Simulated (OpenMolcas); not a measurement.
## Multiconfigurational calculation, with input and output: Ni⁴⁺

- system: Ni⁴⁺, among 6 point charges of −2 e at 1.57 Å, trigonal antiprism (D3d), axial distortion 1.16, whose field is part of the energies.
- method: state-averaged SS-CASPT2, IPEA shift 0.25, imaginary shift 0.1 hartree, closed shells 3s 3p correlated, active space 6 electrons in the shell 3d, basis ANO-RCC-VDZP, DKH2 scalar Hamiltonian, spin-orbit coupling by RASSI with atomic mean-field integrals (OpenMolcas)

## The input
```
&GATEWAY
Coord
1

Ni 0.0 0.0 0.0
Basis=ANO-RCC-VDZP
Group=XYZ
NoMove
AngMom=0.0 0.0 0.0
AMFI
XField
3 Angstrom 0
0.000000 1.404965 0.700695 -2.000000
1.216735 -0.702483 0.700695 -2.000000
1.216735 0.702483 -0.700695 -2.000000
&SEWARD
&RASSCF
FileOrb=start.orb
Symmetry=1
Spin=5
nActEl=6 0 0
Inactive=3 6
Ras2=5 0
CIRoot=5 5 1
SDav=5
CIMx=300
Iter=120 100
PrWF=0.3
OrbListing=Nothing
MaxOrb=0
>>> COPY $Project.JobIph JOB001
&RASSCF
FileOrb=start.orb
Symmetry=1
Spin=3
nActEl=6 0 0
Inactive=3 6
Ras2=5 0
CIRoot=45 45 1
SDav=45
CIMx=300
Iter=120 100
PrWF=0.3
OrbListing=Nothing
MaxOrb=0
>>> COPY $Project.JobIph JOB002
&RASSCF
FileOrb=start.orb
Symmetry=1
Spin=1
nActEl=6 0 0
Inactive=3 6
Ras2=5 0
CIRoot=50 50 1
SDav=50
CIMx=300
Iter=120 100
PrWF=0.3
OrbListing=Nothing
MaxOrb=0
>>> COPY $Project.JobIph JOB003
&RASSI
NrOfJobIphs=3 5 45 50
1 2 3 4 5
1 2 3 4 5 6 7 8 9 10 11 12 13 14 15 16 17 18 19 20 21 22 23 24 25 26 27
28 29 30 31 32 33 34 35 36 37 38 39 40 41 42 43 44 45
1 2 3 4 5 6 7 8 9 10 11 12 13 14 15 16 17 18 19 20 21 22 23 24 25 26 27
28 29 30 31 32 33 34 35 36 37 38 39 40 41 42 43 44 45 46 47 48 49 50
IphNames
JOB001
JOB002
JOB003
EJob
SpinOrbit
DIPRint=1.0
SOCoupling=1000.0
Subsets=2
Property=9
'ANGMOM' 1 'ANGMOM' 2 'ANGMOM' 3 'MLTPL  1' 1 'MLTPL  1' 2 'MLTPL  1' 3
'AMFI' 1 'AMFI' 2 'AMFI' 3
SOProperty=3
'ANGMOM' 1 'ANGMOM' 2 'ANGMOM' 3
>>> COPY JOB001 $Project.JobIph
&CASPT2
Multistate=5 1 2 3 4 5
NoMult
Frozen=2 3
IPEA=0.25
Imaginary=0.1
MaxIter=60
WThr=0.0 0.3 0.05
PrWF=0.5
NoMix
>>> COPY JOB002 $Project.JobIph
&CASPT2
Multistate=45 1 2 3 4 5 6 7 8 9 10 11 12 13 14 15 16 17 18 19 20 21 22
23 24 25 26 27 28 29 30 31 32 33 34 35 36 37 38 39 40 41 42 43 44 45
NoMult
Frozen=2 3
IPEA=0.25
Imaginary=0.1
MaxIter=60
WThr=0.0 0.3 0.05
PrWF=0.5
NoMix
>>> COPY JOB003 $Project.JobIph
&CASPT2
Multistate=50 1 2 3 4 5 6 7 8 9 10 11 12 13 14 15 16 17 18 19 20 21 22
23 24 25 26 27 28 29 30 31 32 33 34 35 36 37 38 39 40 41 42 43 44 45 46
47 48 49 50
NoMult
Frozen=2 3
IPEA=0.25
Imaginary=0.1
MaxIter=60
WThr=0.0 0.3 0.05
PrWF=0.5
NoMix
```

The file start.orb holds starting orbitals from an earlier step. A driver script formed the levels outside the program, from RASSI's spin-orbit matrix and the CASPT2 energies (for multi-state variants, the effective Hamiltonian), averaged over the components of each term or state. The log and the time are those of the CASPT2 step.

Run as:
```bash
OMP_NUM_THREADS=1 MOLCAS_MEM=1689 MOLCAS_PROJECT=a pymolcas a.inp > a.log  # once for each step of the input, in one work folder
```

## Output (extracts)
```
--- CASPT2 ---
Orbital specifications:
      -----------------------

      Symmetry species                           1   2
                                                ag  au
      Frozen orbitals                            2   3
      Inactive orbitals                          1   3
      Active orbitals                            5   0
      Secondary orbitals                         7  13
      Deleted orbitals                           0   0
      Number of basis functions                 15  19
Type of calculation                        SS-CASPT2
      Fock operator                              state-specific
      IPEA shift                                 0.25
      Real shift                                 0.00
      Imaginary shift                            0.10
      The input orbitals will be transformed to quasi-canonical
Reference energy:       -1531.2310708176
      E2 (Non-variational):      -0.3022812608
      Shift correction:          -0.0000591648
      E2 (Variational):          -0.3023404256
      Total energy:           -1531.5334112432
      Residual norm:              0.0000005950
      Reference weight:           0.96297
      Contributions to the CASPT2 correlation energy
      Active & Virtual Only:         -0.0890857499
      One Inactive Excited:          -0.1493512185
      Two Inactive Excited:          -0.0638442924
Reference energy:       -1531.2090551333
      E2 (Non-variational):      -0.3007212940
      Shift correction:          -0.0000556484
      E2 (Variational):          -0.3007769424
      Total energy:           -1531.5098320757
      Residual norm:              0.0000003052
      Reference weight:           0.96333
      Contributions to the CASPT2 correlation energy
      Active & Virtual Only:         -0.0878182128
      One Inactive Excited:          -0.1489087487
      Two Inactive Excited:          -0.0639943324
::    CASPT2 Root  1     Total energy:  -1531.53341124
::    CASPT2 Root  2     Total energy:  -1531.50983208
::    CASPT2 Root  3     Total energy:  -1531.50992243
::    CASPT2 Root  4     Total energy:  -1531.46157223
::    CASPT2 Root  5     Total energy:  -1531.46148735
--- CASPT2 ---
Orbital specifications:
      -----------------------

      Symmetry species                           1   2
                                                ag  au
      Frozen orbitals                            2   3
      Inactive orbitals                          1   3
      Active orbitals                            5   0
      Secondary orbitals                         7  13
      Deleted orbitals                           0   0
      Number of basis functions                 15  19
Type of calculation                        SS-CASPT2
      Fock operator                              state-specific
      IPEA shift                                 0.25
      Real shift                                 0.00
      Imaginary shift                            0.10
      The input orbitals will be transformed to quasi-canonical
Reference energy:       -1531.1021928459
      E2 (Non-variational):      -0.3116271095
      Shift correction:          -0.0000603584
      E2 (Variational):          -0.3116874679
      Total energy:           -1531.4138803138
      Residual norm:              0.0000001288
      Reference weight:           0.96183
      Contributions to the CASPT2 correlation energy
      Active & Virtual Only:         -0.0921838660
      One Inactive Excited:          -0.1533626049
      Two Inactive Excited:          -0.0660806387
Reference energy:       -1531.0967809359
      E2 (Non-variational):      -0.3081023677
      Shift correction:          -0.0000606919
      E2 (Variational):          -0.3081630596
      Total energy:           -1531.4049439954
      Residual norm:              0.0000001994
      Reference weight:           0.96234
      Contributions to the CASPT2 correlation energy
      Active & Virtual Only:         -0.0900361222
      One Inactive Excited:          -0.1561890687
      Two Inactive Excited:          -0.0618771768
::    CASPT2 Root  1     Total energy:  -1531.41388031
::    CASPT2 Root  2     Total energy:  -1531.40494400
::    CASPT2 Root  3     Total energy:  -1531.40496774
::    CASPT2 Root  4     Total energy:  -1531.39683944
::    CASPT2 Root  5     Total energy:  -1531.39683379
::    CASPT2 Root  6     Total energy:  -1531.39193633
::    CASPT2 Root  7     Total energy:  -1531.38895513
::    CASPT2 Root  8     Total energy:  -1531.38915454
::    CASPT2 Root  9     Total energy:  -1531.37572084
::    CASPT2 Root 10     Total energy:  -1531.37580979
::    CASPT2 Root 11     Total energy:  -1531.37312920
::    CASPT2 Root 12     Total energy:  -1531.37541062
::    CASPT2 Root 13     Total energy:  -1531.37321594
::    CASPT2 Root 14     Total energy:  -1531.37328418
::    CASPT2 Root 15     Total energy:  -1531.36293956
::    CASPT2 Root 16     Total energy:  -1531.35919680
::    CASPT2 Root 17     Total energy:  -1531.35923919
::    CASPT2 Root 18     Total energy:  -1531.35763122
::    CASPT2 Root 19     Total energy:  -1531.35398926
::    CASPT2 Root 20     Total energy:  -1531.34491119
::    CASPT2 Root 21     Total energy:  -1531.34485938
::    CASPT2 Root 22     Total energy:  -1531.34733613
::    CASPT2 Root 23     Total energy:  -1531.34739096
::    CASPT2 Root 24     Total energy:  -1531.34780299
::    CASPT2 Root 25     Total energy:  -1531.32323986
::    CASPT2 Root 26     Total energy:  -1531.32326659
::    CASPT2 Root 27     Total energy:  -1531.31477240
::    CASPT2 Root 28     Total energy:  -1531.31484029
::    CASPT2 Root 29     Total energy:  -1531.31486267
::    CASPT2 Root 30     Total energy:  -1531.30997693
--- CASPT2 ---
Orbital specifications:
      -----------------------

      Symmetry species                           1   2
                                                ag  au
      Frozen orbitals                            2   3
      Inactive orbitals                          1   3
      Active orbitals                            5   0
      Secondary orbitals                         7  13
      Deleted orbitals                           0   0
      Number of basis functions                 15  19
Type of calculation                        SS-CASPT2
      Fock operator                              state-specific
      IPEA shift                                 0.25
      Real shift                                 0.00
      Imaginary shift                            0.10
      The input orbitals will be transformed to quasi-canonical
Reference energy:       -1531.0557652606
      E2 (Non-variational):      -0.3053997121
      Shift correction:          -0.0000550066
      E2 (Variational):          -0.3054547187
      Total energy:           -1531.3612199793
      Residual norm:              0.0000001071
      Reference weight:           0.96380
      Contributions to the CASPT2 correlation energy
      Active & Virtual Only:         -0.0902842506
      One Inactive Excited:          -0.1521574038
      Two Inactive Excited:          -0.0629580577
Reference energy:       -1531.0445497889
      E2 (Non-variational):      -0.3083353457
      Shift correction:          -0.0000592950
      E2 (Variational):          -0.3083946407
      Total energy:           -1531.3529444295
      Residual norm:              0.0000007678
      Reference weight:           0.96236
      Contributions to the CASPT2 correlation energy
      Active & Virtual Only:         -0.0895206794
      One Inactive Excited:          -0.1611227078
      Two Inactive Excited:          -0.0576919584
::    CASPT2 Root  1     Total energy:  -1531.36121998
::    CASPT2 Root  2     Total energy:  -1531.35294443
::    CASPT2 Root  3     Total energy:  -1531.34054545
::    CASPT2 Root  4     Total energy:  -1531.34070985
::    CASPT2 Root  5     Total energy:  -1531.33494329
::    CASPT2 Root  6     Total energy:  -1531.32430224
::    CASPT2 Root  7     Total energy:  -1531.32429100
::    CASPT2 Root  8     Total energy:  -1531.31696906
::    CASPT2 Root  9     Total energy:  -1531.31706597
::    CASPT2 Root 10     Total energy:  -1531.30951999
::    CASPT2 Root 11     Total energy:  -1531.30312057
::    CASPT2 Root 12     Total energy:  -1531.30294796
::    CASPT2 Root 13     Total energy:  -1531.30152895
::    CASPT2 Root 14     Total energy:  -1531.29825537
::    CASPT2 Root 15     Total energy:  -1531.28963969
::    CASPT2 Root 16     Total energy:  -1531.29711582
::    CASPT2 Root 17     Total energy:  -1531.29720158
::    CASPT2 Root 18     Total energy:  -1531.27970463
::    CASPT2 Root 19     Total energy:  -1531.27981914
::    CASPT2 Root 20     Total energy:  -1531.28374932
::    CASPT2 Root 21     Total energy:  -1531.28196438
::    CASPT2 Root 22     Total energy:  -1531.28213867
::    CASPT2 Root 23     Total energy:  -1531.27918784
::    CASPT2 Root 24     Total energy:  -1531.27935254
::    CASPT2 Root 25     Total energy:  -1531.26333480
::    CASPT2 Root 26     Total energy:  -1531.26585929
::    CASPT2 Root 27     Total energy:  -1531.26409913
::    CASPT2 Root 28     Total energy:  -1531.25489194
::    CASPT2 Root 29     Total energy:  -1531.25481791
::    CASPT2 Root 30     Total energy:  -1531.23528100
```

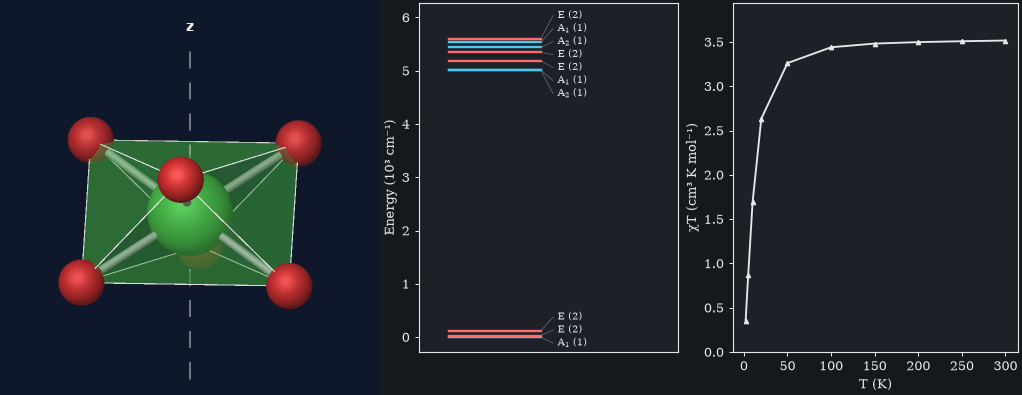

Ni⁴⁺ (3d⁶) among 6 point charges of −2 e at 1.57 Å, arranged as: trigonal antiprism (D3d), axial distortion 1.16, with its levels and susceptibility. Labels give the representation in O, Td, D4 or D3 as the site allows (double group for half-integer spin) where it could be assigned and, in brackets, the degeneracy; spin-free states, where drawn, share the zero of the spin-orbit levels. Powder susceptibility by Van Vleck's formula. The ground level is A₁, non-degenerate, 100 % from states of spin multiplicity 5. The next level lies at 29 cm⁻¹ (E). χT is 0.349 cm³ K mol⁻¹ at 2 K and 3.52 at 300 K, an effective moment of 5.30 μB.

## Key numbers

```tsv
quantity	value
outcome	converged
energy of the lowest spin-free term	−1531.53341 hartree
energy of the lowest spin-orbit level	−1531.53444 hartree
CASPT2 correlation energy	−0.3023 hartree
largest spread among components of a term	43.8 cm⁻¹
lowest reference weight	0.955
hardware	1 thread of Arm Neoverse V1, 24 GiB of memory available, shared host
wall time	6.9 s
```

## Notes

Caveats: point charges lack covalency, field too small at true ligand charges; small active space favours high spin, ground spin may be wrong.
